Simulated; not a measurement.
# Al2O3 (R-3c): V_O, q = −1, part 2 of 2

One charge state (−1) of a vacancy in Al2O3 (R-3c), run in a cell of 90 host atoms with 1 O taken out.

Plane-wave PAW DFT, PBEsol; relaxation and single points of a defect supercell at fixed charge in a uniform background.

So far: Starting point; Relaxing the atoms, PBEsol.

## 2. Relaxing the atoms, PBEsol (continued)

Level of this step: plane-wave PAW DFT, PBEsol; relaxation of all atoms of a defect supercell at fixed charge in a uniform background; PAW set soft_1.

Step by step:

| step | energy less that of the first step (eV) | largest force component (eV/Å) |
| --- | --- | --- |
| 1 | 0.0000 | 1.7991 |
| 2 | -1.6150 | 1.3265 |
| 3 | -2.7194 | 0.7667 |
| 4 | -2.8703 | 0.6034 |
| 5 | -2.9817 | 0.2235 |
| 6 | -2.9398 | 0.7773 |
| 7 | -3.0128 | 0.1563 |
| 8 | -2.9736 | 0.3764 |
| 9 | -3.0179 | 0.0386 |
| 10 | -3.0184 | 0.0260 |
| 11 | -3.0185 | 0.0192 |

Relaxation steps 6, 8 were tried and not accepted.

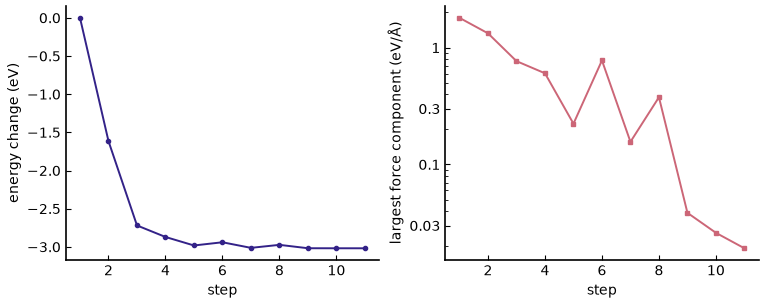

Energy and largest force along the relaxation.

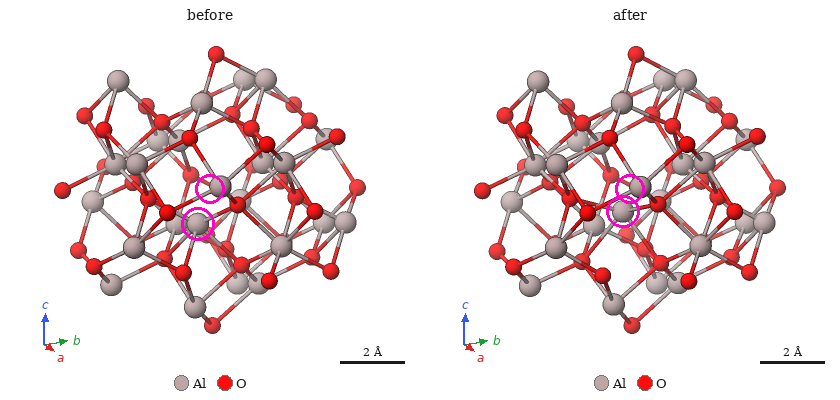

Before and after: the atoms that start within 5 Å of the centre. Al35, which moves most, is ringed if it is among them. A ring with no atom in it marks the empty centre.

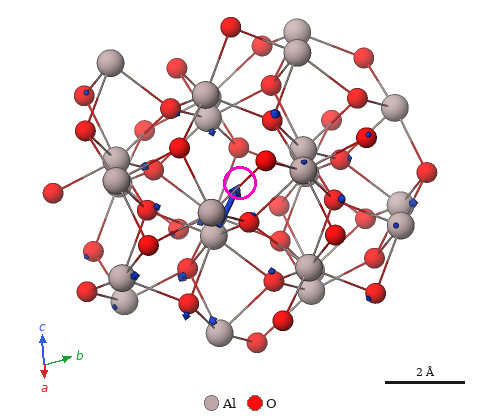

Displacements in the relaxation from the typed sites near the centre, exaggerated; the longest in the cell stands for 0.54 Å. A ring marks the centre wherever it is empty.

The atoms that moved most (Å, from the sites as typed, ahead of the random displacement):

| atom | dx | dy | dz | length |
| --- | --- | --- | --- | --- |
| Al35 | -0.417 | 0.044 | 0.343 | 0.541 |
| O88 | 0.042 | 0.063 | 0.092 | 0.119 |
| O49 | -0.009 | -0.068 | -0.096 | 0.118 |
| Al7 | -0.087 | 0.049 | -0.010 | 0.100 |
| Al26 | 0.023 | -0.033 | 0.092 | 0.100 |
| O63 | -0.016 | -0.090 | 0.011 | 0.092 |
| O87 | 0.042 | -0.002 | -0.081 | 0.091 |
| O45 | 0.021 | 0.081 | 0.027 | 0.088 |

The largest force component ends at 0.0192 eV/Å, within the tolerance of 0.02 eV/Å. The energy fell by 3.02 eV, counted from the randomly displaced start.

The atoms nearest to the centre after the run:

| atom | distance (Å) |
| --- | --- |
| Al35 | 1.346 |
| Al27 | 1.847 |
| Al14 | 1.901 |
| Al5 | 2.021 |
| O38 | 2.533 |
| O50 | 2.616 |
| O63 | 2.619 |
| O79 | 2.661 |
| O75 | 2.701 |

## 3. Levels and charges at this geometry

The relaxed structure is kept and the sampling changed to a 2×2×2 shifted mesh. This run also reports how far each state near the gap is spread, and the spin density at the nuclei.

The sampling is now a 2×2×2 shifted mesh.

File qm1_M1.point/input.yaml:

```yaml
crystal:
  checkpoint: "../qm1_M1.relax.run"
  host: checkpoint
total_charge: -1
basis:
  ecutwfc: 420
  xc_grid: 2
hamiltonian:
  xc: pbesol
  pseudopotentials: { kind: paw, paw: { folder: soft_1 }, xc_functional: pbe }
kpoints:
  mp_grid: { grid: [2, 2, 2], shift: [0.5, 0.5, 0.5] }
magnetization:
  spin_polarized: true
  initial_magnetization: 1
  spin_locking: { lock_magnetization: hard }
scf:
  occupations: { method: fermi_dirac, width: 0.01 }
  max_iter: 80
output:
  forces: true
  eigenvalues: true
  charged_corrections:
    epsilon: [3.29, 3.29, 3.26]
    static_epsilon: [9.66, 9.66, 11.75]
    defect_position: [0.537221, 0.435277, 0.416667]
  eigenstates: { localisation: true }
  populations: true
  efg: {}
checkpoint:
  read: "../qm1_M1.relax.run"
  write: "../qm1_M1.point.run"
  compress: false
  write_wavefunctions: false
  write_every: 100000
```

Launch:

```bash
dft run input.yaml --threads 4 --pin off --max-ram 7536MiB --backend cpu --events-out ev --progress --plain --runs-dir out
```

Numbers of over 12 decimals in the logs are rounded to 6 here.

What it wrote:

```text
[...]
crystal.checkpoint: the structure is that of <dir>, a `relax` run, at its step 11: its result, under pbesol at a charge of -1 e; 89 atoms read, 0 with a starting moment; crystal.structure_sha256 for this input is
[...]
Crystal: 89 atoms, lattice volume = 770.306 Å³
Basis set: ecut = 420 eV, 15025 PW (Γ), exchange–correlation on 120×120×180 points (8 copies of the dense FFT grid, shifted against one another)
Bands: 303, of which v1, the nominal top of the filled ones, is band 214 counted from 1 (213 counted from 0)
Symmetry: 1 space group operations
[...]
k-points: 4 of 8 (time reversal used)
[...]
Starting moments: Σ|m| = 1 μB on 89 of 89 sites; this step starts from the density that it was given
[...]
iter 1 solved again at ethr=5.10e-6 eV; its pass at ethr=3.10e-3 eV (dr2=2.18e-2 eV) is discarded
[...]
SCF iter   8: F=-48731.000473 eV  HF=-48731.000473 eV  |F-HF|=1.90e-9  |Δ(HF+E_count)|=   7.97e-9  Δρ=5.56e-7 (↑5.56e-7 ↓5.02e-7)  dr2=6.03e-9  dr2_m=2.57e-10  M=1.000 μB ∫|m|=1.052 μB  ethr=1.63e-11  ⟨swp⟩=3.9  Hψ=5471  notcnv=0
SCF 1 converged in 8 iterations: F = -48731.000473 eV  dr2 = 6.03e-9
[...]
SCF converged after 8 iterations
Stability checked in part: among states of this total moment the steps that led to this state did not find it unstable. No probe was made; neither looks for a lower state of another moment (fixed_total_moment; see scf.lower_state_search)
Magnetization: 1.0000 μB (214.0000 up, 213.0000 down)
Absolute magnetization: 1.0548 μB (∫|ρ↑−ρ↓|, with the PAW one-centre terms)
[...]
Per-site moments (μB) at R_I (Å): [(7.380311626915175e-5, 0.765994), (3.8196118077512305e-5, 0.768316), (-7.919759743060833e-5, 0.769701), [... 86 left out ...]
Free energy (F): -48731.000473 eV
[...]
Internal energy: -48731.000473 eV  (E = F + TS)
E sigma→0 (E₀):  -48731.000473 eV
Fermi energy:    13.599983 (↑ 13.685044, ↓ 11.722229) eV
[...]
--- Forces (eV/Å), atoms counted from 1 ---
  atom   1  Al    -0.01729632    -0.01429315     0.03363948
  atom   2  Al    -0.00852984    -0.00657572     0.00089948
  [... 2 atoms left out ...]
  atom   5  Al     0.04265637     0.07497220    -0.10788452
  [... 8 atoms left out ...]
  atom  14  Al    -0.03525456     0.06694815     0.06851238
  [... 12 atoms left out ...]
  atom  27  Al    -0.03046347    -0.02710230     0.13887813
  [... 7 atoms left out ...]
  atom  35  Al    -0.02569686    -0.06908453    -0.03986486
  [... 2 atoms left out ...]
  atom  38  O      0.05739875    -0.01346993     0.02704468
  [... 11 atoms left out ...]
  atom  50  O     -0.01645535    -0.02715693     0.00725736
  [... 12 atoms left out ...]
  atom  63  O      0.01790274    -0.00470645     0.08513972
  [... 11 atoms left out ...]
  atom  75  O     -0.00047944    -0.00682058    -0.01854546
  [... 3 atoms left out ...]
  atom  79  O     -0.00113488     0.05978293     0.07904592
  [... 5 atoms left out ...]
  atom  85  O     -0.10630393     0.02926947    -0.02995698
  [... 4 atoms left out ...]
  max |Σ_I F_I| component: 2.18e-6 eV/Å
--- PAW observables at the nuclei: V_zz in 10²¹ V/m², potentials from the cell's mean, atoms counted from 1 ---
  [... 8 lines on atoms farther from the defect left out ...]
  atom   5  Al V_zz =    -2.216330   η = 0.3354   by run symmetry: allowed
            electrostatic potential = -1232.154257 V   contact ρ = 10084.044895 e/Å³   contact ρ_s (e/Å³): all electrons +2.975928, valence +3.039852
  [... 16 lines on atoms farther from the defect left out ...]
  atom  14  Al V_zz =    +0.555982   η = 0.5538   by run symmetry: allowed
[...]
atom  27  Al V_zz =    -2.249003   η = 0.7092   by run symmetry: allowed
[...]
atom  35  Al V_zz =    +3.146520   η = 0.6466   by run symmetry: allowed
[...]
atom  38  O  V_zz =    -3.749262   η = 0.2573   by run symmetry: allowed
[...]
atom  50  O  V_zz =    -4.147306   η = 0.7160   by run symmetry: allowed
[...]
atom  63  O  V_zz =    -4.007762   η = 0.7665   by run symmetry: allowed
[...]
atom  75  O  V_zz =    -4.170879   η = 0.5731   by run symmetry: allowed
[...]
atom  79  O  V_zz =    -2.303384   η = 0.9319   by run symmetry: allowed
[...]
atom  85  O  V_zz =    -3.441259   η = 0.5008   by run symmetry: allowed
[...]
F Makov-Payne    = n/a  (the rows are of the electrons' constant alone; dft place-levels tells what screens the charge)
[...]
--- Band table (eV; the first three rows and the last of 8) ---
[...]
[... further k-points left out ...]
--- Löwdin populations: 89 sites ---
  site symbol       q [e]    m [muB]
     0     Al      1.7536     0.0015
     1     Al      1.7548     0.0003
  [... 2 atoms left out ...]
     4     Al      1.9672     0.1900
  [... 8 atoms left out ...]
    13     Al      1.9005     0.0166
  [... 12 atoms left out ...]
    26     Al      2.0964     0.2508
  [... 7 atoms left out ...]
    34     Al      2.1895     0.1910
  [... 2 atoms left out ...]
    37      O      6.7773     0.0137
  [... 11 atoms left out ...]
    49      O      6.7743     0.0055
  [... 12 atoms left out ...]
    62      O      6.7833     0.0446
  [... 11 atoms left out ...]
    74      O      6.7734    -0.0009
  [... 3 atoms left out ...]
    78      O      6.7658     0.0013
  [... 5 atoms left out ...]
    84      O      6.7750     0.0072
  [... 4 atoms left out ...]
  spilling = 0.008104 (of n_electrons = 427.000000)
```

It took 3.2 min on 4 threads of Arm Neoverse V1, shared host; peak memory 4.7 GiB; 12 min of CPU time.

The column dr2 measures how far the density is from self-consistency, as an energy; F and HF (Harris–Foulkes) agree once it is small.

Under PBEsol at a 2×2×2 shifted mesh the largest force component on this structure is 0.18 eV/Å, so it isn't at rest in these settings.

States next to the filling edge at the first k-point, on the run's own zero (eigenstates.tsv). The participation number counts the atoms that a state is spread over, of 89; bands count from 0.

| spin | band | energy (eV) | occupation | participation | largest share on | share |
| --- | --- | --- | --- | --- | --- | --- |
| down | 207 | 7.160 | 1.00 | 38.0 | O58 | 0.06 |
| down | 208 | 7.224 | 1.00 | 48.1 | O54 | 0.04 |
| down | 209 | 7.250 | 1.00 | 39.4 | O63 | 0.08 |
| down | 210 | 7.438 | 1.00 | 7.3 | O49 | 0.33 |
| down | 211 | 7.568 | 1.00 | 4.7 | O87 | 0.44 |
| down | 212 | 9.600 | 1.00 | 8.3 | Al35 | 0.27 |
| down | 213 | 13.842 | 0.00 | 11.1 | Al27 | 0.19 |
| down | 214 | 14.534 | 0.00 | 16.0 | Al35 | 0.15 |
| down | 215 | 14.764 | 0.00 | 13.1 | Al35 | 0.21 |
| down | 216 | 14.916 | 0.00 | 76.4 | Al35 | 0.03 |
| down | 217 | 15.633 | 0.00 | 77.9 | Al14 | 0.02 |
| up | 208 | 7.214 | 1.00 | 49.3 | O54 | 0.04 |
| up | 209 | 7.239 | 1.00 | 42.0 | O63 | 0.06 |
| up | 210 | 7.407 | 1.00 | 7.9 | O49 | 0.32 |
| up | 211 | 7.562 | 1.00 | 4.5 | O87 | 0.45 |
| up | 212 | 9.210 | 1.00 | 9.0 | Al35 | 0.25 |
| up | 213 | 13.063 | 1.00 | 9.0 | Al27 | 0.20 |
| up | 214 | 14.308 | 0.00 | 14.0 | Al35 | 0.16 |
| up | 215 | 14.582 | 0.00 | 11.8 | Al35 | 0.22 |
| up | 216 | 14.861 | 0.00 | 78.8 | O74 | 0.02 |
| up | 217 | 15.601 | 0.00 | 79.6 | O80 | 0.02 |
| up | 218 | 15.838 | 0.00 | 61.0 | O76 | 0.03 |

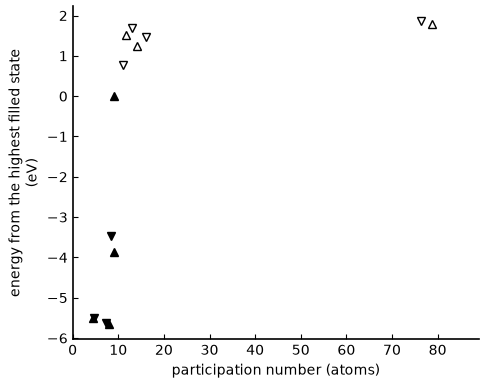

States next to the filling edge at the first k-point: energy against spread. Filled marks are occupied, open marks empty; triangles up and down are the spins.

Under PBEsol at the first k-point of a 2×2×2 shifted mesh, the highest filled state is spin up, spread over 9 of 89 atoms, and the lowest empty one, 0.78 eV above it, is spin down, spread over 11 of 89 atoms.

Valence electrons by atom (Löwdin), nearest atoms first, with the excess over far atoms of the same element, which can also hold differences between inequivalent host sites (the log counts sites from 0):

| atom | distance from the centre (Å) | electrons | excess |
| --- | --- | --- | --- |
| Al35 | 1.35 | 2.189 | 0.436 |
| Al27 | 1.85 | 2.096 | 0.343 |
| Al14 | 1.90 | 1.900 | 0.147 |
| Al5 | 2.02 | 1.967 | 0.213 |
| O38 | 2.53 | 6.777 | 0.000 |
| O50 | 2.62 | 6.774 | -0.003 |
| O63 | 2.62 | 6.783 | 0.006 |
| O79 | 2.66 | 6.766 | -0.011 |

The largest moments in the atoms' spheres: Al27 0.05, O63 0.04, Al5 0.04, O49 0.04, O45 0.03, Al35 0.03 μB.

Contact couplings A = (2/3) μ0 ge μB gN μN ρs / (2S h), for each element's most abundant magnetic isotope:

| atom | isotope | distance from the centre (Å) | contact spin density (e/Å³) | A (MHz) |
| --- | --- | --- | --- | --- |
| Al27 | 27Al | 1.85 | 4.43 | 765.3 |
| Al5 | 27Al | 2.02 | 2.98 | 514.0 |
| O49 | 17O | 2.73 | 1.10 | -99.1 |
| O63 | 17O | 2.62 | 1.02 | -91.6 |
| O45 | 17O | 2.96 | 0.794 | -71.4 |
| O88 | 17O | 2.85 | 0.643 | -57.8 |
| Al28 | 27Al | 4.21 | 0.200 | 34.5 |
| Al13 | 27Al | 4.38 | 0.198 | 34.1 |
| O70 | 17O | 2.87 | 0.308 | -27.6 |
| O38 | 17O | 2.53 | 0.306 | -27.5 |

From the caveats of place-levels on the PBEsol run of this state at a 2×2×2 shifted mesh, each cut to its opening words:

- charge −1 (1 μB): it parts from the run at its places by a charge that spreads by about 1.3 Å along one vector (1.2 Å or more is wide), by its potential at epsilon [3.29, 3.29, [...]
- charge −1 (1 μB): the far atoms show a dipole or second moment of the defect's charge, for which the correction takes or leaves out 0.062 eV: further moments aren't read, and [...]

## 4. Results

* charge: −1
* total moment: 1.00 μB, locked in the input
* energy gained in the first finished relaxation of this state as set up: 3.02 eV, from the randomly displaced start
* largest displacement from the ideal sites: 0.54 Å
* atoms nearest to the centre: Al 1.35, Al 1.85, Al 1.90, Al 2.02, O 2.53, O 2.62, O 2.62, O 2.66 Å
* highest filled state at the first k-point: spin up, spread over 9 of 89 atoms
* lowest empty state at the first k-point: 0.78 eV above it, spin down, spread over 11 of 89 atoms

In words: At charge −1 the cell relaxes by 3.02 eV from its start (a figure that depends in part on that start) in its first finished relaxation; after the last one (PBEsol) atoms stand up to 0.54 Å from the ideal sites; at the first k-point the highest filled state is spread over 9 of 89 atoms and the lowest empty one lies 0.78 eV above it. place-levels (PBEsol) holds charge −1 at 1 μB, and puts (0/−1) at 6.63 eV above the valence top, with a gap of 6.04 eV. The energy fell by 3.019 eV from the randomly displaced start; against the sites as typed, Al35 ends farthest off, by 0.54 Å. Against a neutral run at the same places, place-levels reads the difference in charge as wide (1.26 Å where it is widest against the cell, wide from 1.24 Å); the carrier so read can be that of either run. Limits: the images are only 8.3 Å apart; PBEsol makes the gap too small and tends to spread out bound carriers; force components of up to 0.18 eV/Å remain in a run at the final settings.

[Logs are printed without paths, hosts, clocks, repeated set-up lines and the standing remarks that a program may print on its own settings, such as how far it seeks lower states.]

[Hosts, paths, dates, database ids (printed as entryN), source tags and the programs' standing remarks are cut or masked in the printed files.]

[A defect's name tells the site on which it was built; relaxed atoms can leave that site.]

[For some hosts the program warned that the k-mesh of the response run may be too coarse for force constants and the static dielectric constant; such warnings are not shown here.]
